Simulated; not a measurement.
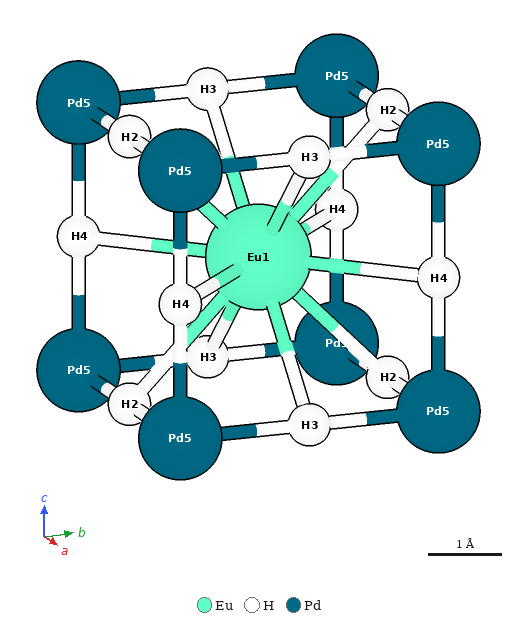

Figure 1. The structure as given in the input (ball-and-stick view of the cell of the calculation, seen slightly off an axis; atoms are numbered from 1 in the order of the input). An atom can appear more than once, as a periodic image.

Run report: EuPdH3, single-point calculation

The run: single-point calculation of EuPdH3 (5 atoms in the cell). Method and program: DFT, PBE, plane waves, PAW, spin-polarised.

The structure derives from an entry of the Crystallography Open Database. Figures and captions count atoms from 1; the log counts them from 0 in places.

## What the program printed
```
Engine: dft, aarch64-unknown-linux-gnu
Pseudopotentials: kind: paw
Pseudopotential: Eu, paw, valence charge 17, recommended cutoff 420 eV (normal), Eu.paw
Pseudopotential: H, paw, valence charge 1, recommended cutoff 420 eV (normal), H.paw
Pseudopotential: Pd, paw, valence charge 18, recommended cutoff 420 eV (normal), Pd.paw
Functional definition: PBE
  parameter kappa = 0.804
  parameter beta = 0.06672455060314922
  exchange = pbe_x(kappa = kappa, mu = beta*pi^2/3)
  correlation = pbe_c(beta = beta)
Crystal: 5 atoms, lattice volume = 55.113 Å³
Basis set: ecut = 420 eV, 1045 PW (Γ), exchange–correlation on 54×54×54 points (8 copies of the dense FFT grid, shifted against one another)
Bands: 28, of which v1, the nominal top of the filled ones, is band 19 counted from 1 (18 counted from 0)
Symmetry: 1 space group operations
k-points: 260 of 512 (time reversal used)
Non-local potential: Eu, projectors of the file, l = 0: 3, l = 1: 2, l = 2: 2, l = 3: 3
Non-local potential: H, projectors of the file, l = 0: 2, l = 1: 1
Non-local potential: Pd, projectors of the file, l = 0: 2, l = 1: 2, l = 2: 2, l = 3: 1
PAW form: soft (Blöchl's): semilocal exchange-correlation on the pseudo side does not see the compensation charge
PAW one-centre angular grid: Eu, 590 points (default); XC on 64 Gauss nodes
PAW one-centre angular grid: H, 110 points (default); XC on 64 Gauss nodes
PAW one-centre angular grid: Pd, 590 points (default); XC on 64 Gauss nodes
Initial density: superposition of atomic densities (chi_scale 0.1, normalization cell)
Starting moments: Σ|m| = 7.39 μB on 1 of 5 sites
Initial wavefunctions: pseudopotential atomic-orbital guess
Functional: x = pbe(κ = 0.804, μ = 0.2195149727645171), c = pbe(β = 0.06672455060314922)
SCF iter   1: F=—  HF=-15792.519328 eV  |F-HF|=—  |Δ(HF+E_count)|=         —  Δρ=2.85e-1 (↑2.85e-1 ↓2.00e-1)  dr2=4.75e1  dr2_m=2.36e1  M=7.574 μB ∫|m|=7.825 μB  β_m=1.00  ethr=3.10e-3  ⟨swp⟩=5.4  Hψ=53638  notcnv=0
preconditioner: auto → Kerker (q_TF=auto, 2.564 Å⁻¹)  [metal: Δε(μ)=0.008 eV  Ē_g=9.126 eV  σ=0.050 eV  W_gap=0.09  n_scr=18 (ndim 8)  ℏωp=26.5 eV  f_vac=0.000  D(μ)=3.60/eV (n_scr^D=32)]
spin=Collinear: Kerker preconditioning applied to the charge; magnetization (m = ρ↑ − ρ↓) channel mixes plain (no charge-response kernel on spin).
SCF iter   2: F=—  HF=-15783.879600 eV  |F-HF|=—  |Δ(HF+E_count)|=    8.64e0  Δρ=4.95e-2 (↑2.47e-2 ↓4.95e-2)  dr2=1.60e0  dr2_m=3.42e-1  M=6.738 μB ∫|m|=6.982 μB  β_m=1.00  ethr=3.10e-3  ⟨swp⟩=3.5  Hψ=39638  notcnv=0  defer=781
SCF iter   3: F=—  HF=-15784.510055 eV  |F-HF|=—  |Δ(HF+E_count)|=   6.30e-1  Δρ=5.39e-2 (↑5.39e-2 ↓2.22e-2)  dr2=1.26e0  dr2_m=5.34e-1  M=7.133 μB ∫|m|=7.243 μB  β_m=1.00  ethr=3.10e-3  ⟨swp⟩=2.3  Hψ=24823  notcnv=0  defer=950
SCF iter   4: F=—  HF=-15787.265290 eV  |F-HF|=—  |Δ(HF+E_count)|=    2.76e0  Δρ=1.79e-2 (↑1.79e-2 ↓1.30e-2)  dr2=3.40e-1  dr2_m=1.48e-2  M=6.967 μB ∫|m|=7.087 μB  β_m=1.00  ethr=3.10e-3  ⟨swp⟩=2.5  Hψ=24509  notcnv=0  defer=966
SCF iter   5: F=—  HF=-15788.507676 eV  |F-HF|=—  |Δ(HF+E_count)|=    1.24e0  Δρ=4.94e-2 (↑4.94e-2 ↓6.30e-3)  dr2=1.35e0  dr2_m=3.12e-1  M=6.738 μB ∫|m|=6.817 μB  β_m=0.30  ethr=8.96e-4  ⟨swp⟩=3.0  Hψ=29916  notcnv=0  defer=891
SCF iter   6: F=—  HF=-15788.868685 eV  |F-HF|=—  |Δ(HF+E_count)|=   3.61e-1  Δρ=4.55e-3 (↑4.00e-3 ↓4.55e-3)  dr2=3.89e-2  dr2_m=2.79e-3  M=6.771 μB ∫|m|=6.967 μB  β_m=1.00  ethr=8.96e-4  ⟨swp⟩=3.0  Hψ=27677  notcnv=0  defer=833
SCF iter   7: F=—  HF=-15789.252558 eV  |F-HF|=—  |Δ(HF+E_count)|=   3.84e-1  Δρ=8.73e-3 (↑8.73e-3 ↓2.61e-3)  dr2=3.91e-2  dr2_m=1.04e-2  M=6.875 μB ∫|m|=7.032 μB  β_m=1.00  ethr=1.02e-4  ⟨swp⟩=2.1  Hψ=25420  notcnv=0  defer=833
SCF iter   8: F=—  HF=-15789.422509 eV  |F-HF|=—  |Δ(HF+E_count)|=   1.70e-1  Δρ=1.51e-2 (↑1.51e-2 ↓1.95e-3)  dr2=1.22e-1  dr2_m=3.08e-2  M=6.738 μB ∫|m|=6.912 μB  β_m=0.30  ethr=1.02e-4  ⟨swp⟩=3.0  Hψ=29039  notcnv=0  defer=852
SCF iter   9: F=—  HF=-15789.490697 eV  |F-HF|=—  |Δ(HF+E_count)|=   6.82e-2  Δρ=5.64e-3 (↑5.64e-3 ↓1.67e-3)  dr2=2.49e-2  dr2_m=3.39e-3  M=6.751 μB ∫|m|=6.954 μB  β_m=0.30  ethr=1.02e-4  ⟨swp⟩=2.4  Hψ=24569  notcnv=0  defer=864
SCF iter  10: F=—  HF=-15789.529009 eV  |F-HF|=—  |Δ(HF+E_count)|=   3.83e-2  Δρ=2.78e-3 (↑2.78e-3 ↓8.62e-4)  dr2=2.03e-3  dr2_m=1.58e-3  M=6.814 μB ∫|m|=6.999 μB  β_m=1.00  ethr=6.54e-5  ⟨swp⟩=2.3  Hψ=22507  notcnv=0  defer=864
SCF iter  11: F=—  HF=-15789.547678 eV  |F-HF|=—  |Δ(HF+E_count)|=   1.87e-2  Δρ=3.71e-4 (↑3.30e-4 ↓3.71e-4)  dr2=1.14e-4  dr2_m=2.65e-5  M=6.800 μB ∫|m|=6.992 μB  β_m=0.30  ethr=5.34e-6  ⟨swp⟩=2.2  Hψ=20685  notcnv=0  defer=864
SCF iter  12: F=—  HF=-15789.559289 eV  |F-HF|=—  |Δ(HF+E_count)|=   1.16e-2  Δρ=1.66e-3 (↑1.66e-3 ↓4.47e-4)  dr2=1.26e-3  dr2_m=4.55e-4  M=6.784 μB ∫|m|=6.982 μB  β_m=0.30  ethr=2.99e-7  ⟨swp⟩=2.2  Hψ=24335  notcnv=0  defer=870
Mixer restart at iter 12: flushing history
spin-set hold released at iteration 12 (site moments contracting): the magnetisation degrees of freedom join the quasi-Newton model from the next iteration; the mixer history was flushed
SCF iter  13: F=—  HF=-15789.565178 eV  |F-HF|=—  |Δ(HF+E_count)|=   5.89e-3  Δρ=1.92e-3 (↑1.92e-3 ↓4.73e-4)  dr2=2.71e-3  dr2_m=3.85e-4  M=6.816 μB ∫|m|=7.002 μB  β_m=0.65  ethr=2.99e-7  ⟨swp⟩=2.1  Hψ=24227  notcnv=0  defer=870
SCF iter  14: F=—  HF=-15789.572214 eV  |F-HF|=—  |Δ(HF+E_count)|=   7.04e-3  Δρ=6.67e-3 (↑6.67e-3 ↓1.30e-3)  dr2=2.48e-2  dr2_m=6.09e-3  M=6.750 μB ∫|m|=6.955 μB  β_m=0.28  ethr=2.99e-7  ⟨swp⟩=3.1  Hψ=33638  notcnv=0  defer=870  recentre
SCF iter  15: F=—  HF=-15789.569510 eV  |F-HF|=—  |Δ(HF+E_count)|=   2.70e-3  Δρ=9.79e-4 (↑9.79e-4 ↓3.23e-4)  dr2=3.83e-4  dr2_m=1.82e-4  M=6.789 μB ∫|m|=6.986 μB  β_m=0.62  ethr=2.99e-7  ⟨swp⟩=2.5  Hψ=28590  notcnv=0  defer=894
SCF iter  16: F=—  HF=-15789.570931 eV  |F-HF|=—  |Δ(HF+E_count)|=   1.42e-3  Δρ=3.25e-4 (↑3.25e-4 ↓6.78e-5)  dr2=4.83e-5  dr2_m=1.69e-5  M=6.792 μB ∫|m|=6.988 μB  β_m=0.71  ethr=2.99e-7  ⟨swp⟩=2.0  Hψ=21185  notcnv=0  defer=894
SCF iter  17: F=—  HF=-15789.570894 eV  |F-HF|=—  |Δ(HF+E_count)|=   3.70e-5  Δρ=1.99e-5 (↑1.99e-5 ↓9.33e-6)  dr2=2.93e-7  dr2_m=7.34e-8  M=6.794 μB ∫|m|=6.990 μB  β_m=0.69  ethr=1.27e-7  ⟨swp⟩=1.0  Hψ=14203  notcnv=0  defer=894
iter 18 met the thresholds in force, and the SCF goes on: an eigenvalue changes by 0.97 meV, over its tolerance of 0.50 meV (output.eigenvalues, Limitations)
SCF iter  18: F=-15789.570894 eV  HF=-15789.570894 eV  |F-HF|=3.42e-9  |Δ(HF+E_count)|=   5.44e-8  Δρ=1.12e-5 (↑8.37e-6 ↓1.12e-5)  dr2=4.54e-8  dr2_m=3.82e-8  M=6.794 μB ∫|m|=6.990 μB  β_m=0.84  ethr=2.63e-10  ⟨swp⟩=11.7  Hψ=74059  notcnv=0
SCF iter  19: F=-15789.570894 eV  HF=-15789.570894 eV  |F-HF|=1.21e-7  |Δ(HF+E_count)|=   4.17e-8  Δρ=1.47e-5 (↑1.47e-5 ↓5.37e-6)  dr2=1.25e-7  dr2_m=3.21e-8  M=6.795 μB ∫|m|=6.990 μB  β_m=0.92  ethr=1.20e-10  ⟨swp⟩=2.0  Hψ=19901  notcnv=0
SCF iter  20: F=-15789.570894 eV  HF=-15789.570894 eV  |F-HF|=2.80e-10  |Δ(HF+E_count)|=   4.65e-9  Δρ=9.80e-7 (↑9.80e-7 ↓4.69e-7)  dr2=2.97e-10  dr2_m=1.77e-10  M=6.795 μB ∫|m|=6.990 μB  ethr=1.20e-10  ⟨swp⟩=2.5  Hψ=42409  notcnv=0
SCF 1 converged in 20 iterations: F = -15789.570894 eV  dr2 = 2.97e-10
  greatest PAW one-centre occupation: 1.000 electrons in one spin orbital (limit 2), on the Eu atom at site 0 (counted from 0), in its partial waves of l = 0
```

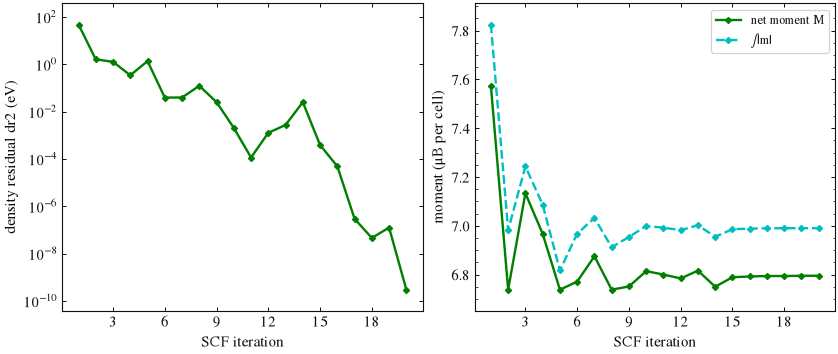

Figure 2. Convergence of the self-consistent field: density residual dr2 and magnetic moment against the SCF iteration. The residual falls unevenly and jumps up by a factor of two or more 6 times on the way down. The net moment goes from 7.6 to 6.8 μB per cell.

```
SCF converged after 20 iterations
an eigenvalue changed by more than its tolerance at an iteration that met the thresholds in force, so the SCF went on 1 time: the last check found none over its tolerance
Magnetization: 6.7945 μB (22.3973 up, 15.6027 down)
Absolute magnetization: 6.9900 μB (∫|ρ↑−ρ↓|, with the PAW one-centre terms)
Spin contamination: 0.0818 ħ² per cell (⟨S²⟩ above its minimum at these occupations)
Per-site moments (μB) at R_I (Å): [(6.643452096569994, 1.1100102637845872), (-0.01545682509077507, 0.78489578470875), (-0.015456825466886004, 0.78489578470875), (-0.015456825829272025, 0.78489578470875), (-0.0403940145453032, 0.78489578470875)]
Free energy (F): -15789.570894 eV
Harris-Foulkes:  -15789.570894 eV  (|F-HF|=2.80e-10)
Internal energy: -15789.567391 eV  (E = F + TS)
E sigma→0 (E₀):  -15789.569142 eV
Entropy (-TS):   -0.003504 eV (-0.701 meV/atom)
Fermi energy:    13.336578 eV
--- Per-component energies (eV) ---
  E_band       = -223.377098
  E_kinetic    = 908.247217
  E_local      = -4183.633538  (includes V_loc(G=0)·N_el)
  E_nonlocal   = 690.161316
  E_hartree    = 1682.756037
  E_xc         = -375.637431
  E_vxc        = -453.098683  (∫ρ·V_xc dr)
  E_paw        = -10137.644684  (= ΣΔE_a)
  E_vpaw       = -550.562977  (= ΣTr[D̂ρ^β])
  E_aug_tail   = -0.003040  (compensation charges beyond the density's cutoff)
  E_ewald      = -4373.813267
  E_smearing   = -0.003504  (= −TS)
  E_closure    = 0.000000  (closes the sum)
  Σ components = -15789.570894   (vs F -15789.570894, Δ=0.00e0)
--- Forces (eV/Å), atoms counted from 1 ---
  atom   1  Eu    -0.00000000     0.00000000     0.00000000
  atom   2  H      0.00000000    -0.00000000     0.00000000
  atom   3  H     -0.00000000     0.00000000    -0.00000000
  atom   4  H     -0.00000000     0.00000000    -0.00000000
  atom   5  Pd     0.00000000    -0.00000000    -0.00000000
  max |Σ_I F_I| component: 3.13e-9 eV/Å
--- Stress (GPa, compression-positive) ---
       -0.006889      -0.000000      -0.000000
       -0.000000      -0.006889       0.000000
       -0.000000       0.000000      -0.006889
  P = ⅓ Tr σ = -0.0069 GPa (-0.069 kbar)
--- Band table (eV; the first three rows and the last of 520) ---
  k-point 0 ↑: bands = ["-71.5404", "-37.2804", "-37.2804", "-37.2804", "-27.9851", "-6.6367", "-6.6367", "-6.6367", "4.4238", "6.6962", "6.6962", "10.3143", "10.3143", "10.3143", "13.0624", "13.0624", "13.0624", "13.0672", "13.0672", "13.0672", "13.1452", "14.2929", "14.2929", "18.2575", "18.2575", "18.2575", "18.2604", "18.2604"]
  k-point 1 ↑: bands = ["-71.5404", "-37.2814", "-37.2804", "-37.2804", "-27.9826", "-6.6946", "-6.6328", "-6.6328", "4.6289", "6.7389", "6.8131", "10.2846", "10.2846", "10.3240", "13.0247", "13.0709", "13.0767", "13.0767", "13.0800", "13.0800", "13.1541", "14.0304", "14.2376", "16.9435", "16.9435", "17.3366", "18.2141", "18.3481"]
  k-point 2 ↑: bands = ["-71.5404", "-37.2839", "-37.2803", "-37.2803", "-27.9767", "-6.8303", "-6.6234", "-6.6234", "5.1874", "6.8468", "7.1010", "10.2166", "10.2166", "10.3477", "12.6839", "13.0838", "13.1085", "13.1085", "13.1188", "13.1188", "13.1767", "13.2331", "14.0787", "15.8761", "15.8761", "17.3978", "17.6454", "18.1018"]
  k-point 259 ↓: bands = ["-71.5801", "-37.3275", "-37.3275", "-37.3275", "-24.8806", "-4.6667", "-4.6667", "-4.6667", "8.3105", "8.3105", "8.3105", "9.8800", "9.8800", "9.8800", "10.3969", "10.3969", "14.1061", "17.5935", "17.5935", "17.5935", "17.8380", "17.8380", "17.8380", "18.3514", "20.0693", "20.0693", "20.0693", "20.6308"]
```

The run was set up as follows.

## The input
```yaml
crystal:
  lattice:
    - [3.8055553198, 0.0, 0.0]
    - [0.0, 3.8055553198, 0.0]
    - [0.0, 0.0, 3.8055553198]
  atoms:
    - { symbol: Eu, position: [0.5, 0.5, 0.5], spin: 7.39 }
    - { symbol: H, position: [0.5, 0.0, 0.0] }
    - { symbol: H, position: [0.0, 0.5, 0.0] }
    - { symbol: H, position: [0.0, 0.0, 0.5] }
    - { symbol: Pd, position: [0.0, 0.0, 0.0] }
  symmetry: { detect: false }
basis:
  ecutwfc: 420
kpoints:
  mp_grid: { grid: [8, 8, 8] }
hamiltonian:
  xc: pbe
scf:
  occupations: { method: gaussian, width: 0.05 }
  lower_state_search: "off"
output:
  forces: true
  eigenvalues: true
  stress: true
magnetization:
  spin_polarized: true
```

Run as:
```bash
dft run input.yaml --threads 8 --pin off --max-ram 14336MiB --backend cpu --events-out ev --progress --plain --runs-dir out
```

## Key numbers

| quantity | value |
| --- | --- |
| outcome | converged |
| space group (tolerance 0.01 Å) | Pm-3m (221) |
| electrons treated | 38 |
| free energy | −15789.5709 eV |
| Fermi energy | 13.337 eV |
| gap on the k-point mesh | none (metallic) |
| net moment of the cell | 6.79 μB |
| integrated absolute moment | 6.99 μB |
| pressure | −0.01 GPa |
| largest force (length of the vector) | under 0.001 eV/Å |
| hardware | 8 threads of Arm Neoverse V2, 24 GiB of memory available, shared host |
| wall time | 21 s (CPU time 2.6 min) |
| peak memory | 0.96 GiB |

## Notes

Settings chosen away from the usual ones: crystal.symmetry set to {"detect": false}.
